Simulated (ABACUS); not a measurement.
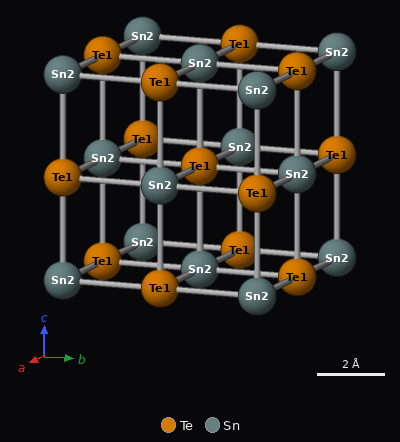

**Figure 1.** The structure (ball-and-stick view of the cell 4 times as large as that of the calculation, set on its symmetry axes, seen slightly off an axis; atoms are numbered from 1 in the order of the input). Near neighbours in the crystal (not all of them lie inside the picture): Te has 6 Sn at 3.15 Å; Sn has 6 Te at 3.15 Å.

Band-structure run of SnTe (part 1 of 2)

The run: band-structure run of SnTe (Fm-3m, 2 atoms in the cell). Method and program: Kohn-Sham DFT of a periodic cell, rSCAN, SG15 ONCV 1.2 PBE, no spin polarisation (ABACUS 3.10.1).

The structure derives from an entry of the Crystallography Open Database. It belongs to a series of runs on one base structure; here: bands on the converged density.

Input file:
```
INPUT_PARAMETERS
suffix              SnTe
calculation         nscf
basis_type          pw
pseudo_dir          ./
symmetry            -1
dft_functional      MGGA_X_RSCAN+MGGA_C_RSCAN
ecutwfc             96.0
pseudo_rcut         10
nspin               1
nbands              25
ks_solver           dav
smearing_method     fd
smearing_sigma      0.00367493
scf_thr             1e-08
scf_nmax            100
mixing_type         broyden
mixing_beta         0.7
mixing_tau          1
init_chg            file
pw_diag_thr         1e-07
out_band            1
kpar                4
```

File STRU:
```
ATOMIC_SPECIES
Te 127.6000 Te_ONCV_PBE-1.2.upf
Sn 118.7100 Sn_ONCV_PBE-1.2.upf

LATTICE_CONSTANT
1.8897261246

LATTICE_VECTORS
0.0000000000 3.1508500000 3.1508500000
3.1508500000 0.0000000000 3.1508500000
3.1508500000 3.1508500000 0.0000000000

ATOMIC_POSITIONS
Cartesian

Te
0.0
1
3.1508500000 3.1508500000 3.1508500000 1 1 1

Sn
0.0
1
0.0000000000 0.0000000000 0.0000000000 1 1 1
```

File KPT:
```
K_POINTS
12
Line
0.00000000 0.00000000 0.00000000 10 // G
0.50000000 0.00000000 0.50000000 10 // X
0.50000000 0.25000000 0.75000000 10 // W
0.37500000 0.37500000 0.75000000 10 // K
0.00000000 0.00000000 0.00000000 10 // G
0.50000000 0.50000000 0.50000000 10 // L
0.62500000 0.25000000 0.62500000 10 // U
0.50000000 0.25000000 0.75000000 10 // W
0.50000000 0.50000000 0.50000000 10 // L
0.37500000 0.37500000 0.75000000 1 // K
0.62500000 0.25000000 0.62500000 10 // U
0.50000000 0.00000000 0.50000000 1 // X
```

Command:
```bash
OMP_NUM_THREADS=1 mpirun -np 4 abacus > log
```

Output:
```
ABACUS v3.10.1

               Atomic-orbital Based Ab-initio Computation at UStc

 ------------------------------------------------------------------------------------

 READING GENERAL INFORMATION
                           global_out_dir = OUT.SnTe/
                           global_in_card = INPUT
                               pseudo_dir = ./
                              orbital_dir =
                                    DSIZE = 4
                                    GSIZE = 1

 READING UNITCELL INFORMATION
                                    ntype = 2
                  lattice constant (Bohr) = 1.88973
              lattice constant (Angstrom) = 1

 READING ATOM TYPE 1
                               atom label = Te
                      L=0, number of zeta = 1
                      L=1, number of zeta = 1
                      L=2, number of zeta = 1
             number of atom for this type = 1

 READING ATOM TYPE 2
                               atom label = Sn
                      L=0, number of zeta = 1
                      L=1, number of zeta = 1
                      L=2, number of zeta = 1
             number of atom for this type = 1

                        TOTAL ATOM NUMBER = 2
CARTESIAN COORDINATES ( UNIT =       1.889726124600 Bohr ).
    atom                   x                   y                   z     mag                  vx                  vy                  vz
tauc_Te1            3.1508500000        3.1508500000        3.1508500000  0.0000        0.0000000000        0.0000000000        0.0000000000
tauc_Sn1            0.0000000000        0.0000000000        0.0000000000  0.0000        0.0000000000        0.0000000000        0.0000000000

                          Volume (Bohr^3) = 422.192
                             Volume (A^3) = 62.5623

 Lattice vectors: (Cartesian coordinate: in unit of a_0)
                   +0            +3.15085            +3.15085
             +3.15085                  +0            +3.15085
             +3.15085            +3.15085                  +0
 Reciprocal vectors: (Cartesian coordinate: in unit of 2 pi/a_0)
            -0.158687           +0.158687           +0.158687
            +0.158687           -0.158687           +0.158687
            +0.158687           +0.158687           -0.158687
 The esolver type has been set to : ksdft_pw

                PAO radial cut off (Bohr) = 10

 Read in pseudopotential file is Te_ONCV_PBE-1.2.upf
                     pseudopotential type = NC
          exchange-correlation functional = PBE
                 nonlocal core correction = 0
                        valence electrons = 16
                                     lmax = 2
                           number of zeta = 0
                     number of projectors = 6
                           L of projector = 0
                           L of projector = 0
                           L of projector = 1
                           L of projector = 1
                           L of projector = 2
                           L of projector = 2
 XC functional updated to : MGGA_X_RSCAN+MGGA_C_RSCAN
          exchange-correlation functional = MGGA_X_RSCAN+MGGA_C_RSCAN
                PAO radial cut off (Bohr) = 10

 Read in pseudopotential file is Sn_ONCV_PBE-1.2.upf
                     pseudopotential type = NC
          exchange-correlation functional = PBE
                 nonlocal core correction = 0
                        valence electrons = 14
                                     lmax = 2
                           number of zeta = 0
                     number of projectors = 6
                           L of projector = 0
                           L of projector = 0
                           L of projector = 1
                           L of projector = 1
                           L of projector = 2
                           L of projector = 2
 XC functional updated to : MGGA_X_RSCAN+MGGA_C_RSCAN
          exchange-correlation functional = MGGA_X_RSCAN+MGGA_C_RSCAN
     initial pseudo atomic orbital number = 0

 SETUP THE ELECTRONS NUMBER
            electron number of element Te = 16
      total electron number of element Te = 16
            electron number of element Sn = 14
      total electron number of element Sn = 14
            AUTOSET number of electrons:  = 30
                           occupied bands = 15
                                   NBANDS = 25
                                   NLOCAL = 18

%%%%%%%%%%%%%%%%%%%%%%%%%%%%%%%%%%%%%%%%%%%%%%%%%%%%%%%%%%%%%%%%%%%%%%%%%%%%%%%%%%%%%%%%%%%%%%%%%%%%%%%%%%
 Warning: the number of valence electrons in pseudopotential > 6 for Te: [Kr] 4d10 5s2 5p4
 Warning: the number of valence electrons in pseudopotential > 4 for Sn: [Kr] 4d10 5s2 5p2
 Pseudopotentials with additional electrons can yield (more) accurate outcomes, but may be less efficient.
 If you're confident that your chosen pseudopotential is appropriate, you can safely ignore this warning.
%%%%%%%%%%%%%%%%%%%%%%%%%%%%%%%%%%%%%%%%%%%%%%%%%%%%%%%%%%%%%%%%%%%%%%%%%%%%%%%%%%%%%%%%%%%%%%%%%%%%%%%%%%

 SETUP THE PLANE WAVE BASIS
 energy cutoff for charge/potential (unit:Ry) = 384
            fft grid for charge/potential = [ 54, 54, 54 ]
                        fft grid division = [ 1, 1, 1 ]
        big fft grid for charge/potential = [ 54, 54, 54 ]
                                     nbxx = 157464
                                     nrxx = 157464

 SETUP PLANE WAVES FOR CHARGE/POTENTIAL
                    number of plane waves = 53881
                         number of sticks = 1891

 PARALLEL PW FOR CHARGE/POTENTIAL
     PROC   COLUMNS(POT)             PW
        1           1891          53881
 --------------- sum -------------------
        1           1891          53881
                            number of |g| = 463
                                  max |g| = 34.7255
                                  min |g| = 0

----------- Double Check Mixing Parameters Begin ------------
mixing_type: broyden
mixing_beta: 0.7
mixing_gg0: 1
mixing_gg0_min: 0.1
mixing_ndim: 8
----------- Double Check Mixing Parameters End ------------

 SETUP K-POINTS
                                    nspin = 1
                                   nkstot = 102
K-POINTS DIRECT COORDINATES
 KPOINTS    DIRECT_X    DIRECT_Y    DIRECT_Z  WEIGHT
       1  0.00000000  0.00000000  0.00000000  1.0000
       2  0.05000000  0.00000000  0.05000000  1.0000
       3  0.10000000  0.00000000  0.10000000  1.0000
       4  0.15000000  0.00000000  0.15000000  1.0000
       5  0.20000000  0.00000000  0.20000000  1.0000
       6  0.25000000  0.00000000  0.25000000  1.0000
       7  0.30000000  0.00000000  0.30000000  1.0000
       8  0.35000000  0.00000000  0.35000000  1.0000
       9  0.40000000  0.00000000  0.40000000  1.0000
      10  0.45000000  0.00000000  0.45000000  1.0000
      11  0.50000000  0.00000000  0.50000000  1.0000
      12  0.50000000  0.02500000  0.52500000  1.0000
      13  0.50000000  0.05000000  0.55000000  1.0000
      14  0.50000000  0.07500000  0.57500000  1.0000
      15  0.50000000  0.10000000  0.60000000  1.0000
      16  0.50000000  0.12500000  0.62500000  1.0000
      17  0.50000000  0.15000000  0.65000000  1.0000
      18  0.50000000  0.17500000  0.67500000  1.0000
      19  0.50000000  0.20000000  0.70000000  1.0000
      20  0.50000000  0.22500000  0.72500000  1.0000
      21  0.50000000  0.25000000  0.75000000  1.0000
      22  0.48750000  0.26250000  0.75000000  1.0000
      23  0.47500000  0.27500000  0.75000000  1.0000
      24  0.46250000  0.28750000  0.75000000  1.0000
      25  0.45000000  0.30000000  0.75000000  1.0000
      26  0.43750000  0.31250000  0.75000000  1.0000
      27  0.42500000  0.32500000  0.75000000  1.0000
      28  0.41250000  0.33750000  0.75000000  1.0000
      29  0.40000000  0.35000000  0.75000000  1.0000
      30  0.38750000  0.36250000  0.75000000  1.0000
[... 72 further k points ...]

           k-point number in this process = 26
       minimum distributed K point number = 25

[... K-POINTS CARTESIAN COORDINATES: 26 rows ...]

[... K-POINTS DIRECT COORDINATES: 26 rows ...]

 SETUP PLANE WAVES FOR WAVE FUNCTIONS
     energy cutoff for wavefunc (unit:Ry) = 96
              fft grid for wave functions = [ 54, 54, 54 ]
                    number of plane waves = 7943
                         number of sticks = 517

 PARALLEL PW FOR WAVE FUNCTIONS
     PROC   COLUMNS(POT)             PW
        1            517           7943
 --------------- sum -------------------
        1            517           7943

 SETUP NONLOCAL PSEUDOPOTENTIALS IN PLANE WAVE BASIS
 Te non-local projectors:
 projector 1 L=0
 projector 2 L=0
 projector 3 L=1
 projector 4 L=1
 projector 5 L=2
 projector 6 L=2
 Sn non-local projectors:
 projector 1 L=0
 projector 2 L=0
 projector 3 L=1
 projector 4 L=1
 projector 5 L=2
 projector 6 L=2
      TOTAL NUMBER OF NONLOCAL PROJECTORS = 36

 Init Non-Local PseudoPotential table :
 Init Non-Local-Pseudopotential done.

                                     npwx = 6738

 -------------------------------------------
 NONSELF-CONSISTENT
 -------------------------------------------
                                 init_chg = file
 try to read charge from file
 Read in the charge density: OUT.SnTe//SnTe-CHARGE-DENSITY.restart
 try to read kinetic energy density from file
 Read in the kinetic energy density: OUT.SnTe//SnTe-TAU-DENSITY.restart

 PW ALGORITHM --------------- ION=   1  ELEC=   1--------------------------------

 k(1/102) Iter steps (avg)=12 threshold=1e-07
 k(2/102) Iter steps (avg)=11 threshold=1e-07
 k(3/102) Iter steps (avg)=12 threshold=1e-07
 k(4/102) Iter steps (avg)=12 threshold=1e-07
 k(5/102) Iter steps (avg)=14 threshold=1e-07
 k(6/102) Iter steps (avg)=20 threshold=1e-07
 k(7/102) Iter steps (avg)=35 threshold=1e-07
 k(8/102) Iter steps (avg)=23 threshold=1e-07
 k(9/102) Iter steps (avg)=21 threshold=1e-07
```
